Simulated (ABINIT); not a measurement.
Positron calculation of Mg (part 1 of 2)

The run: positron calculation of Mg (4 atoms in the cell). Method and program: Kohn-Sham DFT of a periodic cell, PBEsol, JTH PAW PBE v2.0, no spin polarisation (ABINIT 10.8.3).

The structure derives from a Materials Project entry.

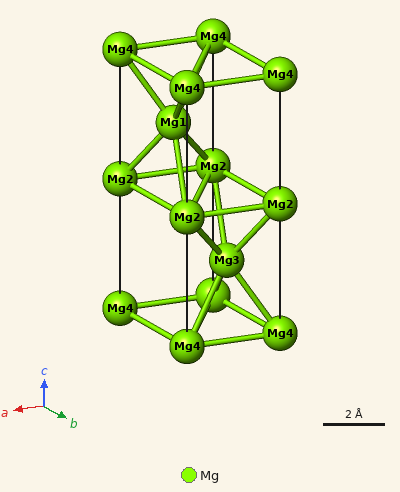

**Figure 1.** The structure (ball-and-stick view of the cell of the calculation, seen at an oblique angle; atoms are numbered from 1 in the order of the input). An atom can appear more than once, as a periodic image. Near neighbours in the periodic cell (some may lie outside the picture): Mg has 12 Mg at 3.17 to 3.18 Å.

Input file:
```
# Datasets
ndtset 2

# Pseudopotentials
pp_dirpath "./"
pseudos "Mg.GGA_PBE-JTH.xml"

# Structure
acell 3*1.0 Angstrom
rprim
     3.1768261656     0.0000000000     0.0000000000
    -1.5884130828     2.7512121628     0.0000000000
     0.0000000000     0.0000000000    10.3188620100
ntypat 1
znucl 12
natom 4
typat 1 1 1 1
xred
            2/3            1/3            3/4
            0.0            0.0            1/2
            1/3            2/3            1/4
            0.0            0.0            0.0

# Plane-wave basis
ecut 14.0
pawecutdg 28.0

# Exchange and correlation
ixc -116133

# SCF cycle
nstep 80

# Output
iomode 3
prteig 0
prtebands 0
prtwf 0

# Dataset 1: electrons
kptopt1 1
ngkpt1 7 7 2
nshiftk1 1
shiftk1 0.0 0.0 0.0
nband1 24
occopt1 4
tsmear1 0.00499791
tolvrs1 1.0e-10
prtden1 1

# Dataset 2: positron in the electrons' density
positron2 1
ixcpositron2 11
getden2 1
kptopt2 0
nkpt2 1
kpt2 0.0 0.0 0.0
nband2 1
occopt2 2
occ2 1.0
posocc2 1.0
toldfe2 1.0e-7
nline2 10
nnsclo2 2
optforces2 0
optstress2 0
prtden2 0
```

Launch command:
```bash
abinit run.abi > log 2>&1
```

The program's output:
```
.Version 10.8.3 of ABINIT
 DATASET    1 : space group P6_3/m m c (#194); Bravais hP (primitive hexag.)
================================================================================
 Values of the parameters that define the memory need for DATASET  1.
     intxc =       0    ionmov =       0      iscf =      17    lmnmax =       8
     lnmax =       4     mgfft =      72  mpssoang =       2    mqgrid =    4645
     natom =       4  nloc_mem =       2    nspden =       1   nspinor =       1
    nsppol =       1      nsym =      24    n1xccc =       1    ntypat =       1
    occopt =       4   xclevel =       2
       mpw =        1538          nfft =       41472          nkpt =          16
 PAW method is used; the additional fine FFT grid is defined by:
   mgfftf=        96    nfftf =     86400
================================================================================
================================================================================

 DATASET    2 : space group P6_3/m m c (#194); Bravais hP (primitive hexag.)
================================================================================
 Values of the parameters that define the memory need for DATASET  2.
     intxc =       0    ionmov =       0      iscf =      17    lmnmax =       8
     lnmax =       4     mgfft =      72  mpssoang =       2    mqgrid =    4645
     natom =       4  nloc_mem =       2    nspden =       1   nspinor =       1
    nsppol =       1      nsym =      24    n1xccc =       1    ntypat =       1
    occopt =       2   xclevel =       2
       mpw =         755          nfft =       41472          nkpt =           1
 PAW method is used; the additional fine FFT grid is defined by:
   mgfftf=        96    nfftf =     86400
================================================================================
================================================================================

--------------------------------------------------------------------------------
------------- Echo of variables that govern the present computation ------------
--------------------------------------------------------------------------------
 -outvars: echo values of preprocessed input variables --------
            acell      1.8897261259E+00  1.8897261259E+00  1.8897261259E+00 Bohr
              amu      2.43050000E+01
             ecut      1.40000000E+01 Hartree
           getden1          0
           getden2          1
              ixc     -116133
      ixcpositron1          1
      ixcpositron2         11
           jdtset        1    2
           kptopt1          1
           kptopt2          0
         kptrlatt        7    0    0      0    7    0      0    0    2
          kptrlen1     3.89996463E+01
          kptrlen2     3.00000000E+01
            natom           4
            nband1         24
            nband2          1
           ndtset           2
            ngfft          24      24      72
          ngfftdg          30      30      96
             nkpt1         16
             nkpt2          1
            nline1          4
            nline2         10
           nnsclo1          0
           nnsclo2          2
            nstep          80
             nsym          24
           ntypat           1
           occopt1          4
           occopt2          2
        optforces1          2
        optforces2          0
        optstress1          1
        optstress2          0
        pawecutdg      2.80000000E+01 Hartree
         positron1          0
         positron2          1
           prtden1          1
           prtden2          0
        prtebands           0
           prteig           0
            prtwf           0
            rprim      3.1768261656E+00  0.0000000000E+00  0.0000000000E+00
                      -1.5884130828E+00  2.7512121628E+00  0.0000000000E+00
                       0.0000000000E+00  0.0000000000E+00  1.0318862010E+01
           shiftk1     0.00000000E+00  0.00000000E+00  0.00000000E+00
           shiftk2     5.00000000E-01  5.00000000E-01  5.00000000E-01
          spgroup         194
           toldfe1     0.00000000E+00 Hartree
           toldfe2     1.00000000E-07 Hartree
           tolvrs1     1.00000000E-10
           tolvrs2     0.00000000E+00
           tsmear1     4.99791000E-03 Hartree
           tsmear2     1.00000000E-02 Hartree
            typat      1  1  1  1
           useylm           1
           xangst      1.5884130828E+00  9.1707072093E-01  7.7391465075E+00
                       0.0000000000E+00  0.0000000000E+00  5.1594310050E+00
                       2.7423411134E-16  1.8341414419E+00  2.5797155025E+00
                       0.0000000000E+00  0.0000000000E+00  0.0000000000E+00
            xcart      3.0016657013E+00  1.7330125007E+00  1.4624867347E+01
                       0.0000000000E+00  0.0000000000E+00  9.7499115650E+00
                       5.1822736482E-16  3.4660250013E+00  4.8749557825E+00
                       0.0000000000E+00  0.0000000000E+00  0.0000000000E+00
             xred      6.6666666667E-01  3.3333333333E-01  7.5000000000E-01
                       0.0000000000E+00  0.0000000000E+00  5.0000000000E-01
                       3.3333333333E-01  6.6666666667E-01  2.5000000000E-01
                       0.0000000000E+00  0.0000000000E+00  0.0000000000E+00
            znucl       12.00000

================================================================================

 chkinp: Checking input parameters for consistency, jdtset=   1.

 chkinp: Checking input parameters for consistency, jdtset=   2.

================================================================================
== DATASET  1 ==================================================================

--- !DatasetInfo
iteration_state: {dtset: 1, }
dimensions: {natom: 4, nkpt: 16, mband: 24, nsppol: 1, nspinor: 1, nspden: 1, mpw: 1538, }
cutoff_energies: {ecut:  14.0, pawecutdg:  28.0, }
electrons: {nelect:   4.00000000E+01, charge:   0.00000000E+00, occopt:   4.00000000E+00, tsmear:   4.99791000E-03, }
meta: {optdriver: 0, ionmov: 0, optcell: 0, iscf: 17, paral_kgb: 0, }
...

 Real(R)+Recip(G) space primitive vectors, cartesian coordinates (Bohr,Bohr^-1):
 R(1)=  6.0033314  0.0000000  0.0000000  G(1)=  0.1665742  0.0961716  0.0000000
 R(2)= -3.0016657  5.1990375  0.0000000  G(2)=  0.0000000  0.1923433  0.0000000
 R(3)=  0.0000000  0.0000000 19.4998231  G(3)=  0.0000000  0.0000000  0.0512825
 Unit cell volume ucvol=  6.0861961E+02 bohr^3
 Angles (23,13,12)=  9.00000000E+01  9.00000000E+01  1.20000000E+02 degrees

 Coarse grid specifications (used for wave-functions):

 getcut: wavevector=  0.0000  0.0000  0.0000  ngfft=  24  24  72
         ecut(hartree)=     14.000   => boxcut(ratio)=   2.19216

 Fine grid specifications (used for densities):

 getcut: wavevector=  0.0000  0.0000  0.0000  ngfft=  30  30  96
         ecut(hartree)=     28.000   => boxcut(ratio)=   2.06679

--- Pseudopotential description ------------------------------------------------
- pspini: atom type   1  psp file is ./Mg.GGA_PBE-JTH.xml
 Pseudopotential format is: paw10
 basis_size (lnmax)=  4 (lmn_size=  8), orbitals=   0   0   1   1
 Spheres core radius: rc_sph= 1.90157919
 Shapefunction is SIN type: shapef(r)=[sin(pi*r/rshp)/(pi*r/rshp)]**2
 Radius for shape functions =  1.70710089
 Compensation charge density is not taken into account in XC energy/potential

   1.85598894E+03                                ecore*ucvol(ha*bohr**3)
--------------------------------------------------------------------------------

================================================================================

--- !BeginCycle
iteration_state: {dtset: 1, }
solver: {iscf: 17, nstep: 80, nline: 4, wfoptalg: 10, }
tolerances: {tolvrs: 1.00E-10, }
...

     iter   Etot(hartree)      deltaE(h)  residm     nres2
 ETOT  1  -251.60368573658    -2.516E+02 7.877E+00 8.787E-01
 ETOT  2  -253.74800499313    -2.144E+00 1.944E-02 7.357E-02
 ETOT  3  -253.74933741860    -1.332E-03 4.519E-03 2.012E-02
 ETOT  4  -253.74954147784    -2.041E-04 3.822E-04 1.637E-04
 ETOT  5  -253.74954189904    -4.212E-07 1.065E-04 5.322E-05
 ETOT  6  -253.74954207986    -1.808E-07 7.574E-05 1.138E-05
 ETOT  7  -253.74954207056     9.298E-09 3.047E-05 6.395E-07
 ETOT  8  -253.74954207004     5.158E-10 2.061E-05 5.242E-08
 ETOT  9  -253.74954207003     1.242E-11 2.235E-05 1.438E-09
 ETOT 10  -253.74954207020    -1.712E-10 1.496E-05 2.291E-10
 ETOT 11  -253.74954207022    -2.112E-11 1.525E-05 1.164E-11

 At SCF step   11       nres2   =  1.16E-11 < tolvrs=  1.00E-10 =>converged.

 Cartesian components of stress tensor (hartree/bohr^3)
  sigma(1 1)=  4.99113620E-05  sigma(3 2)=  0.00000000E+00
  sigma(2 2)=  4.99113621E-05  sigma(3 1)=  0.00000000E+00
  sigma(3 3)= -4.25547704E-05  sigma(2 1)=  0.00000000E+00

--- !ResultsGS
iteration_state: {dtset: 1, }
comment   : Summary of ground state results
lattice_vectors:
- [  6.0033314,   0.0000000,   0.0000000, ]
- [ -3.0016657,   5.1990375,   0.0000000, ]
- [  0.0000000,   0.0000000,  19.4998231, ]
lattice_lengths: [   6.00333,    6.00333,   19.49982, ]
lattice_angles: [ 90.000,  90.000, 120.000, ] # degrees, (23, 13, 12)
lattice_volume:   6.0861961E+02
convergence: {deltae: -2.112E-11, res2:  1.164E-11, residm:  1.525E-05, diffor: null, }
etotal    :  -2.53749542E+02
entropy   :   0.00000000E+00
fermie    :   1.59571269E-01
cartesian_stress_tensor: # hartree/bohr^3
- [  4.99113620E-05,   0.00000000E+00,   0.00000000E+00, ]
- [  0.00000000E+00,   4.99113621E-05,   0.00000000E+00, ]
- [  0.00000000E+00,   0.00000000E+00,  -4.25547704E-05, ]
pressure_GPa:  -5.6163E-01
xred      :
- [  6.6667E-01,   3.3333E-01,   7.5000E-01, Mg]
- [  0.0000E+00,   0.0000E+00,   5.0000E-01, Mg]
- [  3.3333E-01,   6.6667E-01,   2.5000E-01, Mg]
- [  0.0000E+00,   0.0000E+00,   0.0000E+00, Mg]
cartesian_forces: # hartree/bohr
- [ -3.92459522E-29,  -9.38715958E-29,  -0.00000000E+00, ]
- [  5.60656459E-30,   9.71085473E-30,  -0.00000000E+00, ]
- [  2.80328230E-29,   7.44498863E-29,  -0.00000000E+00, ]
- [  5.60656459E-30,   9.71085473E-30,  -0.00000000E+00, ]
force_length_stats: {min:   1.12131292E-29, max:   1.01745375E-28, mean:   5.09310717E-29, }
...

 Integrated electronic density in atomic spheres:
 ------------------------------------------------
 Atom  Sphere_radius  Integrated_density
    1        1.90158          8.22210812
    2        1.90158          8.22172557
    3        1.90158          8.22210812
    4        1.90158          8.22172557

================================================================================

 ----iterations are completed or convergence reached----

 Mean square residual over all n,k,spin=   44.122E-09; max=  15.252E-06
 reduced coordinates (array xred) for    4 atoms
       0.666666666667      0.333333333333      0.750000000000
       0.000000000000      0.000000000000      0.500000000000
       0.333333333333      0.666666666667      0.250000000000
       0.000000000000      0.000000000000      0.000000000000
 rms dE/dt=  1.6489E-28; max dE/dt=  4.0390E-28; dE/dt below (all hartree)
    1       0.000000000000      0.000000000000      0.000000000000
    2       0.000000000000      0.000000000000      0.000000000000
    3      -0.000000000000     -0.000000000000      0.000000000000
    4       0.000000000000      0.000000000000      0.000000000000
```

Run time: the ABINIT run behind this (4 atoms in its input) took 22 s of wall time on one thread of Arm Neoverse V1. The host was shared with other jobs.
